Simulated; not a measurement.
# AlFe3B: energies, forces and stress near the listed structure, part 2 of 2

A set of self-consistent runs on AlFe3B under further strains and shifts, distortions that keep the symmetry, other functionals, to map its energy surface near the listed cell.

DFT PBE, scalar-relativistic, plane waves, PAW.

## Step 4: A distortion of lower symmetry

Against the listed cell: strain xx, yy, zz, yz, xz, xy = +1.0, +10.0, +1.0, +0.0, +0.0, +0.0 %; atoms moved by 0.25 Å root mean square, at most 0.46 Å.

Contents of input.yaml:

```yaml
crystal:
  lattice:
    - [3.862112372, 0.0, 0.0]
    - [0.0, 4.206121352, 0.0]
    - [0.0, 0.0, 3.862112372]
  atoms:
    - { symbol: Al, position: [0.5, 0.3796559786, 0.5] }
    - { symbol: Fe, position: [0.5, 0.0126230868, 0.0], spin: 4.0 }
    - { symbol: Fe, position: [0.0, 0.5796898469, 0.0], spin: 4.0 }
    - { symbol: Fe, position: [0.0, 0.0126230868, 0.5], spin: 4.0 }
    - { symbol: B, position: [0.0, 0.015408001, 0.0] }
basis:
  ecutwfc: 420
kpoints:
  mp_grid: { grid: [8, 8, 8] }
hamiltonian:
  xc: pbe
scf:
  occupations: { method: gaussian, width: 0.1 }
output:
  forces: true
  stress: true
  eigenvalues: true
  populations: true
magnetization:
  spin_polarized: true
```

Launch:

```
$ dft run input.yaml --threads 1 --pin off --max-ram 2560MiB --backend cpu --events-out ev --progress --plain --runs-dir out
```

Output:

```text
Warning: RAYON_NUM_THREADS=1 ignored (pool sized by the plan → 1); use --threads N
Engine: dft, x86_64-unknown-linux-gnu
Pseudopotentials: kind: paw
Pseudopotential: Al, paw, valence charge 3, recommended cutoff 420 eV (normal), Al.paw
Pseudopotential: Fe, paw, valence charge 16, recommended cutoff 420 eV (normal), Fe.paw
Pseudopotential: B, paw, valence charge 3, recommended cutoff 420 eV (normal), B.paw
Functional definition: PBE
  parameter kappa = 0.804
  parameter beta = 0.06672455060314922
  exchange = pbe_x(kappa = kappa, mu = beta*pi^2/3)
  correlation = pbe_c(beta = beta)
Crystal: 5 atoms, lattice volume = 62.738 Å³
Basis set: ecut = 420 eV, 1247 PW (Γ), exchange–correlation on 54×60×54 points (8 copies of the dense FFT grid, shifted against one another)
Bands: 40, of which v1, the nominal top of the filled ones, is band 27 counted from 1 (26 counted from 0)
Symmetry: 8 space group operations
Space group: P4mm (ITA 99), of the structure as read, at distance tolerance 4.0e-5 Å
Magnetic group: BNS 99.163 (UNI 823), of the structure as read, at distance tolerance 4.0e-5 Å
k-points: 75 of 512 (time reversal used)
Non-local potential: Al, projectors of the file, l = 0: 2, l = 1: 2, l = 2: 1
Non-local potential: Fe, projectors of the file, l = 0: 3, l = 1: 2, l = 2: 3, l = 3: 1
Non-local potential: B, projectors of the file, l = 0: 2, l = 1: 2, l = 2: 1
PAW form: soft (Blöchl's): semilocal exchange-correlation on the pseudo side does not see the compensation charge
PAW one-centre angular grid: Al, 110 points (default); XC on 64 Gauss nodes
PAW one-centre angular grid: Fe, 590 points (default); XC on 64 Gauss nodes
PAW one-centre angular grid: B, 110 points (default); XC on 64 Gauss nodes
Initial density: superposition of atomic densities (chi_scale 0.1, normalization cell)
Starting moments: Σ|m| = 12 μB on 3 of 5 sites
Initial wavefunctions: pseudopotential atomic-orbital guess
Functional: x = pbe(κ = 0.804, μ = 0.2195149727645171), c = pbe(β = 0.06672455060314922)
SCF iter   1: F=—  HF=-14137.425122 eV  |F-HF|=—  |Δ(HF+E_count)|=         —  Δρ=1.73e-1 (↑1.73e-1 ↓9.72e-2)  dr2=1.30e1  dr2_m=9.08e0  M=6.514 μB ∫|m|=7.241 μB  β_m=0.30  ethr=3.10e-3  ⟨swp⟩=6.6  Hψ=22918  notcnv=0  defer=12
Mixer restart at iter 1: flushing history
preconditioner: auto → Kerker (q_TF=auto, 2.661 Å⁻¹)  [metal: Δε(μ)=0.008 eV  Ē_g=8.121 eV  σ=0.100 eV  W_gap=0.05  n_scr=18 (ndim 8)  ℏωp=25.7 eV  f_vac=0.000  D(μ)=6.18/eV (n_scr^D=80)]
spin=Collinear: Kerker preconditioning applied to the charge; magnetization (m = ρ↑ − ρ↓) channel mixes plain (no charge-response kernel on spin).
SCF iter   2: F=—  HF=-14133.739964 eV  |F-HF|=—  |Δ(HF+E_count)|=    3.69e0  Δρ=9.23e-2 (↑9.23e-2 ↓8.47e-2)  dr2=4.65e0  dr2_m=4.08e0  M=6.516 μB ∫|m|=7.300 μB  β_m=0.51  ethr=3.10e-3  ⟨swp⟩=2.7  Hψ=11138  notcnv=0  defer=504
SCF iter   3: F=—  HF=-14134.323810 eV  |F-HF|=—  |Δ(HF+E_count)|=   5.84e-1  Δρ=6.12e-2 (↑6.12e-2 ↓4.85e-2)  dr2=8.14e-1  dr2_m=1.63e0  M=5.476 μB ∫|m|=6.386 μB  β_m=0.65  ethr=3.10e-3  ⟨swp⟩=3.0  Hψ=11208  notcnv=0  defer=543
SCF iter   4: F=—  HF=-14134.302368 eV  |F-HF|=—  |Δ(HF+E_count)|=   2.14e-2  Δρ=1.85e-2 (↑1.32e-2 ↓1.85e-2)  dr2=4.36e-1  dr2_m=7.20e-2  M=4.737 μB ∫|m|=5.742 μB  β_m=0.76  ethr=1.51e-3  ⟨swp⟩=2.5  Hψ=9740  notcnv=0  defer=553
SCF iter   5: F=—  HF=-14134.149714 eV  |F-HF|=—  |Δ(HF+E_count)|=   1.53e-1  Δρ=2.00e-2 (↑8.71e-3 ↓2.00e-2)  dr2=4.07e-1  dr2_m=2.37e-2  M=4.560 μB ∫|m|=5.521 μB  β_m=0.68  ethr=8.08e-4  ⟨swp⟩=2.9  Hψ=11025  notcnv=0  defer=605
SCF iter   6: F=—  HF=-14134.174703 eV  |F-HF|=—  |Δ(HF+E_count)|=   2.50e-2  Δρ=7.18e-3 (↑7.18e-3 ↓6.41e-3)  dr2=4.00e-2  dr2_m=1.15e-2  M=4.585 μB ∫|m|=5.544 μB  β_m=0.84  ethr=7.54e-4  ⟨swp⟩=2.4  Hψ=9320  notcnv=0  defer=611
SCF iter   7: F=—  HF=-14134.195122 eV  |F-HF|=—  |Δ(HF+E_count)|=         —  Δρ=2.17e-3 (↑1.92e-3 ↓2.17e-3)  dr2=3.71e-3  dr2_m=1.93e-3  M=4.676 μB ∫|m|=5.638 μB  β_m=0.84  ethr=7.40e-5  ⟨swp⟩=2.1  Hψ=10470  notcnv=0  defer=616
Mixer restart at iter 7: flushing history
SCF iter   8: F=—  HF=-14134.194642 eV  |F-HF|=—  |Δ(HF+E_count)|=   4.81e-4  Δρ=1.77e-3 (↑1.65e-3 ↓1.77e-3)  dr2=3.84e-3  dr2_m=5.19e-4  M=4.658 μB ∫|m|=5.619 μB  β_m=0.91  ethr=6.87e-6  ⟨swp⟩=2.0  Hψ=9799  notcnv=0  defer=616
SCF iter   9: F=—  HF=-14134.195215 eV  |F-HF|=—  |Δ(HF+E_count)|=   5.74e-4  Δρ=1.95e-3 (↑1.95e-3 ↓1.28e-3)  dr2=4.75e-3  dr2_m=9.84e-5  M=4.659 μB ∫|m|=5.619 μB  β_m=0.71  ethr=6.87e-6  ⟨swp⟩=2.0  Hψ=11229  notcnv=0  defer=615
SCF iter  10: F=—  HF=-14134.194331 eV  |F-HF|=—  |Δ(HF+E_count)|=   8.84e-4  Δρ=3.45e-4 (↑1.24e-4 ↓3.45e-4)  dr2=1.50e-4  dr2_m=1.74e-5  M=4.653 μB ∫|m|=5.612 μB  β_m=0.86  ethr=6.87e-6  ⟨swp⟩=2.0  Hψ=9586  notcnv=0  defer=615
SCF iter  11: F=—  HF=-14134.194347 eV  |F-HF|=—  |Δ(HF+E_count)|=   1.61e-5  Δρ=2.93e-4 (↑2.93e-4 ↓2.19e-4)  dr2=1.06e-4  dr2_m=2.25e-6  M=4.653 μB ∫|m|=5.612 μB  β_m=0.72  ethr=2.78e-7  ⟨swp⟩=2.1  Hψ=8255  notcnv=0  defer=614
SCF iter  12: F=—  HF=-14134.194335 eV  |F-HF|=—  |Δ(HF+E_count)|=   1.26e-5  Δρ=1.42e-4 (↑7.49e-5 ↓1.42e-4)  dr2=2.42e-5  dr2_m=1.40e-6  M=4.654 μB ∫|m|=5.614 μB  β_m=0.72  ethr=1.97e-7  ⟨swp⟩=2.3  Hψ=8583  notcnv=0  defer=614
SCF iter  13: F=—  HF=-14134.194319 eV  |F-HF|=—  |Δ(HF+E_count)|=   1.57e-5  Δρ=6.53e-5 (↑1.90e-5 ↓6.53e-5)  dr2=4.20e-6  dr2_m=4.48e-7  M=4.654 μB ∫|m|=5.614 μB  β_m=0.86  ethr=4.48e-8  ⟨swp⟩=2.0  Hψ=6883  notcnv=0  defer=614
SCF iter  14: F=—  HF=-14134.194319 eV  |F-HF|=—  |Δ(HF+E_count)|=   1.61e-7  Δρ=1.90e-5 (↑1.18e-5 ↓1.90e-5)  dr2=3.69e-7  dr2_m=2.92e-8  M=4.654 μB ∫|m|=5.614 μB  β_m=0.93  ethr=7.77e-9  ⟨swp⟩=2.2  Hψ=7894  notcnv=0  defer=614
SCF iter  15: F=—  HF=-14134.194319 eV  |F-HF|=—  |Δ(HF+E_count)|=   1.24e-9  Δρ=4.25e-6 (↑2.39e-6 ↓4.25e-6)  dr2=1.77e-8  dr2_m=1.76e-9  M=4.654 μB ∫|m|=5.614 μB  β_m=0.97  ethr=6.83e-10  ⟨swp⟩=2.1  Hψ=7207  notcnv=0  defer=614
SCF iter  16: F=-14134.194319 eV  HF=-14134.194319 eV  |F-HF|=1.69e-8  |Δ(HF+E_count)|=   3.61e-9  Δρ=3.01e-6 (↑2.62e-6 ↓3.01e-6)  dr2=1.76e-8  dr2_m=1.02e-10  M=4.654 μB ∫|m|=5.614 μB  ethr=3.28e-11  ⟨swp⟩=8.0  Hψ=25016  notcnv=0
SCF 1 converged in 16 iterations: F = -14134.194319 eV  dr2 = 1.76e-8
SCF converged after 16 iterations
Magnetization: 4.6540 μB (29.3270 up, 24.6730 down)
Absolute magnetization: 5.6141 μB (∫|ρ↑−ρ↓|, with the PAW one-centre terms)
Spin contamination: 0.1515 ħ² per cell (⟨S²⟩ above its minimum at these occupations)
Per-site moments (μB) at R_I (Å): [(-0.08691780943298759, 1.0198222874646765), (1.3687901411218144, 0.7965753316057289), (1.885054252103177, 0.7559819154582901), (1.3687901411218142, 0.7965753316057289), (-0.10668560982603285, 0.7559819154582901)]
Free energy (F): -14134.194319 eV
Harris-Foulkes:  -14134.194319 eV  (|F-HF|=1.69e-8)
Internal energy: -14134.165956 eV  (E = F + TS)
E sigma→0 (E₀):  -14134.180137 eV
Entropy (-TS):   -0.028364 eV (-5.673 meV/atom)
Fermi energy:    12.779615 eV
--- Per-component energies (eV) ---
  E_band       = -867.897470
  E_kinetic    = 1125.790283
  E_local      = -8556.086886  (includes V_loc(G=0)·N_el)
  E_nonlocal   = 676.476550
  E_hartree    = 3654.909092
  E_xc         = -424.671547
  E_vxc        = -521.298885  (∫ρ·V_xc dr)
  E_paw        = -4644.404082  (= ΣΔE_a)
  E_vpaw       = -902.588306  (= ΣTr[D̂ρ^β])
  E_aug_tail   = 0.002760  (compensation charges beyond the density's cutoff)
  E_ewald      = -5966.182127
  E_smearing   = -0.028364  (= −TS)
  E_closure    = -0.000000  (closes the sum)
  Σ components = -14134.194319   (vs F -14134.194319, Δ=0.00e0)
--- Forces (eV/Å), atoms counted from 1 ---
  atom   1  Al     0.00000000     1.67585407     0.00000000
  atom   2  Fe     0.00000000    -0.34485520     0.00000000
  atom   3  Fe     0.00000000    -3.30989917     0.00000000
  atom   4  Fe    -0.00000000    -0.34485520     0.00000000
  atom   5  B      0.00000000     2.32371411     0.00000000
  max |Σ_I F_I| component: 4.14e-5 eV/Å
--- Stress (GPa, compression-positive) ---
       -5.005469       0.000000       0.000000
        0.000000      -9.724690       0.000000
        0.000000       0.000000      -5.005469
  P = ⅓ Tr σ = -6.5785 GPa (-65.785 kbar)
--- Band table (eV; the first three rows and the last of 150) ---
  k-point 0 ↑: bands = ["-75.2809", "-74.8423", "-74.8241", "-41.3980", "-41.3980", "-41.2499", "-40.9874", "-40.9874", "-40.9485", "-40.9386", "-40.7774", "-40.7774", "2.5378", "6.5418", "9.3627", "9.4158", "9.4158", "9.4844", "9.7616", "10.7475", "10.7475", "10.7705", "10.9632", "11.2794", "11.6118", "11.6118", "11.7854", "12.2484", "12.2838", "12.2838", "12.6138", "15.4727", "17.0272", "17.7486", "17.7486", "17.9857", "18.7015", "22.9620", "22.9620", "23.4752"]
  k-point 1 ↑: bands = ["-75.2808", "-74.8416", "-74.8248", "-41.3981", "-41.3980", "-41.2496", "-40.9861", "-40.9860", "-40.9483", "-40.9392", "-40.7789", "-40.7787", "2.6805", "6.5974", "9.3375", "9.3880", "9.4172", "9.5468", "9.7058", "10.3930", "10.5452", "10.5751", "10.9563", "11.2773", "11.4696", "11.5388", "11.8902", "12.1919", "12.2050", "12.4707", "12.9980", "15.4840", "17.1365", "17.4383", "17.7950", "18.3833", "19.2653", "21.8802", "22.4509", "22.9495"]
  k-point 2 ↑: bands = ["-75.2808", "-74.8397", "-74.8268", "-41.3982", "-41.3979", "-41.2488", "-40.9830", "-40.9824", "-40.9478", "-40.9406", "-40.7826", "-40.7820", "3.0902", "6.6587", "8.8602", "9.2768", "9.3579", "9.6740", "9.7909", "10.0201", "10.2692", "10.2892", "10.8844", "11.2548", "11.3886", "11.4098", "11.5506", "12.0284", "12.1650", "13.1624", "13.7157", "15.4840", "17.0397", "17.4219", "17.7921", "18.4136", "20.6024", "20.9526", "21.7389", "22.1619"]
  k-point 74 ↓: bands = ["-73.1214", "-73.1214", "-72.8619", "-39.5446", "-39.3995", "-39.2114", "-39.1361", "-39.0955", "-39.0930", "-39.0930", "-38.8866", "-38.8866", "6.3898", "7.4484", "7.4484", "7.7772", "8.1397", "10.8418", "10.8884", "10.8884", "12.0104", "12.0104", "12.2086", "12.2086", "12.4815", "12.4954", "13.4558", "13.6113", "13.9367", "13.9367", "13.9860", "15.5172", "15.7290", "15.7290", "15.9467", "22.6803", "24.3573", "24.3573", "25.7363", "26.9243"]
--- Löwdin populations: 5 sites ---
  site symbol       q [e]    m [muB]
     0     Al      3.4014    -0.2840
     1     Fe     15.5197     1.5304
     2     Fe     15.3740     2.1793
     3     Fe     15.5197     1.5304
     4      B      3.8096    -0.2417
  spilling = 0.006956 (of n_electrons = 54.000000)
```

Wall time 2.3 min (1 thread of an x86-64 CPU, shared host); peak memory 0.54 GiB.

Per atom:

```tsv
atom	moment in the atom's sphere (μB)	Löwdin electrons
Al1	-0.09	3.40
Fe2	1.37	15.52
Fe3	1.89	15.37
Fe4	1.37	15.52
B5	-0.11	3.81
```

The Löwdin counts miss 0.38 of the 54 electrons, which the atomic orbitals do not span, so they are no charges.

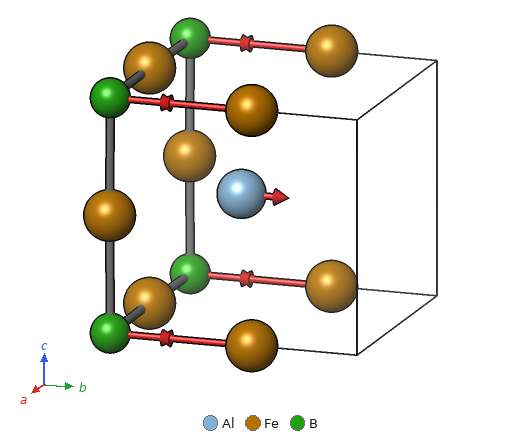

The distorted cell with the forces as red arrows; the longest stands for 3.31 eV/Å.

## Step 5: A distortion that keeps the symmetry

The change: strain xx, yy, zz, yz, xz, xy = -0.6, -0.6, -0.6, +0.0, +0.0, +0.0 %.

Contents of input.yaml:

```yaml
crystal:
  lattice:
    - [3.7996556305, 0.0, 0.0]
    - [0.0, 3.7996556305, 0.0]
    - [0.0, 0.0, 3.7996556305]
  atoms:
    - { symbol: Al, position: [0.5, 0.5, 0.5] }
    - { symbol: Fe, position: [0.5, 0.0, 0.0], spin: 4.0 }
    - { symbol: Fe, position: [0.0, 0.5, 0.0], spin: 4.0 }
    - { symbol: Fe, position: [0.0, 0.0, 0.5], spin: 4.0 }
    - { symbol: B, position: [0.0, 0.0, 0.0] }
basis:
  ecutwfc: 420
kpoints:
  mp_grid: { grid: [10, 10, 10] }
hamiltonian:
  xc: pbe
scf:
  occupations: { method: gaussian, width: 0.1 }
output:
  forces: true
  stress: true
  eigenvalues: true
  populations: true
magnetization:
  spin_polarized: true
```

Launch:

```
$ dft run input.yaml --threads 1 --pin off --max-ram 2560MiB --backend cpu --events-out ev --progress --plain --runs-dir out
```

Output, shortened:

```text
Warning: RAYON_NUM_THREADS=1 ignored (pool sized by the plan → 1); use --threads N
[...]
[... 5 set-up lines as earlier in the session ...]
[...]
Crystal: 5 atoms, lattice volume = 54.857 Å³
Basis set: ecut = 420 eV, 1045 PW (Γ), exchange–correlation on 54×54×54 points (8 copies of the dense FFT grid, shifted against one another)
Bands: 40, of which v1, the nominal top of the filled ones, is band 27 counted from 1 (26 counted from 0)
[... 1 set-up line as earlier in the session ...]
Space group: Pm-3m (ITA 221), of the structure as read, at distance tolerance 3.8e-5 Å
Magnetic group: BNS 221.92 (UNI 1594), of the structure as read, at distance tolerance 3.8e-5 Å
[...]
Free energy (F): -14135.626446 eV
[...]
E sigma→0 (E₀):  -14135.617841 eV
Entropy (-TS):   -0.017209 eV (-3.442 meV/atom)
Fermi energy:    15.056503 eV
[...]
--- Forces (eV/Å), atoms counted from 1 ---
  atom   1  Al     0.00000000     0.00000000    -0.00000000
  atom   2  Fe     0.00000000    -0.00000000     0.00000000
  atom   3  Fe     0.00000000    -0.00000000     0.00000000
  atom   4  Fe     0.00000000     0.00000000    -0.00000000
  atom   5  B     -0.00000000     0.00000000    -0.00000000
[...]
--- Stress (GPa, compression-positive) ---
        2.209744      -0.000000       0.000000
        0.000000       2.209744       0.000000
        0.000000       0.000000       2.209744
  P = ⅓ Tr σ = 2.2097 GPa (22.097 kbar)
--- Band table (eV; the first three rows and the last of 112) ---
[...]
--- Löwdin populations: 5 sites ---
  site symbol       q [e]    m [muB]
     0     Al      3.3616    -0.2649
     1     Fe     15.4922     1.5349
     2     Fe     15.4922     1.5349
     3     Fe     15.4922     1.5349
     4      B      3.7819    -0.2135
  spilling = 0.007037 (of n_electrons = 54.000000)
```

Wall time 49 s (1 thread of an x86-64 CPU, shared host); peak memory 0.52 GiB.

Site by site:

```tsv
atom	moment in the atom's sphere (μB)	Löwdin electrons
Al1	-0.11	3.36
Fe2	1.36	15.49
Fe3	1.36	15.49
Fe4	1.36	15.49
B5	-0.11	3.78
```

The Löwdin counts miss 0.38 of the 54 electrons, which the atomic orbitals do not span, so they are no charges.

## Step 6: A distortion that keeps the symmetry

Against the listed cell: strain xx, yy, zz, yz, xz, xy = -1.2, -1.2, -1.2, +0.0, +0.0, +0.0 %.

Changes to input.yaml since step 5:

```diff
@@ -2,5 +2,5 @@
   lattice:
-    - [3.7996556305, 0.0, 0.0]
-    - [0.0, 3.7996556305, 0.0]
-    - [0.0, 0.0, 3.7996556305]
+    - [3.7750398769, 0.0, 0.0]
+    - [0.0, 3.7750398769, 0.0]
+    - [0.0, 0.0, 3.7750398769]
   atoms:
```

Launch:

```
$ dft run input.yaml --threads 1 --pin off --max-ram 2560MiB --backend cpu --events-out ev --progress --plain --runs-dir out
```

Output, shortened:

```text
Warning: RAYON_NUM_THREADS=1 ignored (pool sized by the plan → 1); use --threads N
[...]
[... 5 set-up lines as earlier in the session ...]
[...]
Crystal: 5 atoms, lattice volume = 53.798 Å³
Basis set: ecut = 420 eV, 1021 PW (Γ), exchange–correlation on 54×54×54 points (8 copies of the dense FFT grid, shifted against one another)
Bands: 40, of which v1, the nominal top of the filled ones, is band 27 counted from 1 (26 counted from 0)
[... 2 set-up lines as earlier in the session ...]
Magnetic group: BNS 221.92 (UNI 1594), of the structure as read, at distance tolerance 3.8e-5 Å
[...]
Free energy (F): -14135.598441 eV
[...]
E sigma→0 (E₀):  -14135.590101 eV
Entropy (-TS):   -0.016682 eV (-3.336 meV/atom)
Fermi energy:    15.398432 eV
[...]
--- Forces (eV/Å), atoms counted from 1 ---
  atom   1  Al     0.00000000     0.00000000    -0.00000000
  atom   2  Fe     0.00000000    -0.00000000     0.00000000
  atom   3  Fe     0.00000000     0.00000000     0.00000000
  atom   4  Fe     0.00000000     0.00000000     0.00000000
  atom   5  B     -0.00000000     0.00000000    -0.00000000
[...]
--- Stress (GPa, compression-positive) ---
        6.335781       0.000000      -0.000000
        0.000000       6.335781       0.000000
        0.000000       0.000000       6.335781
  P = ⅓ Tr σ = 6.3358 GPa (63.358 kbar)
--- Band table (eV; the first three rows and the last of 112) ---
[...]
--- Löwdin populations: 5 sites ---
  site symbol       q [e]    m [muB]
     0     Al      3.3509    -0.2555
     1     Fe     15.4990     1.5190
     2     Fe     15.4990     1.5190
     3     Fe     15.4990     1.5190
     4      B      3.7730    -0.2050
  spilling = 0.007020 (of n_electrons = 54.000000)
```

Wall time 47 s (1 thread of an x86-64 CPU, shared host); peak memory 0.52 GiB.

Site by site:

```tsv
atom	moment in the atom's sphere (μB)	Löwdin electrons
Al1	-0.11	3.35
Fe2	1.35	15.50
Fe3	1.35	15.50
Fe4	1.35	15.50
B5	-0.10	3.77
```

The Löwdin counts miss 0.38 of the 54 electrons, which the atomic orbitals do not span, so they are no charges.

## Step 7: Summary of results

What follows sums up all 2 parts.

```
step                                          case  energy (meV/atom)  pressure (GPa)  largest force (eV/Å)  gap on the mesh (eV)
   2  another functional, on a distorted cell: LDA                n/a           -29.2                  0.00                  0.00
   4                a distortion of lower symmetry               +0.0            -6.6                  3.31                  0.00
   5          a distortion that keeps the symmetry            -287.5*             2.2                  0.00                  0.00
   6          a distortion that keeps the symmetry            -282.0*             6.3                  0.00                  0.00
```

Energies are counted from step 4, with the smearing taken to zero; a star marks another k mesh, which can shift energies by itself, so starred rows don't rank against the others. Other atoms or functionals have another zero of energy (n/a). A gap of 0.00 means none on the mesh at this level.

**Reading.** Among the distorted cells of the listed formula and level the largest force, 3.31 eV/Å, acts on Fe3 in step 4. The distorted cells of the listed formula and level show no gap on the mesh.
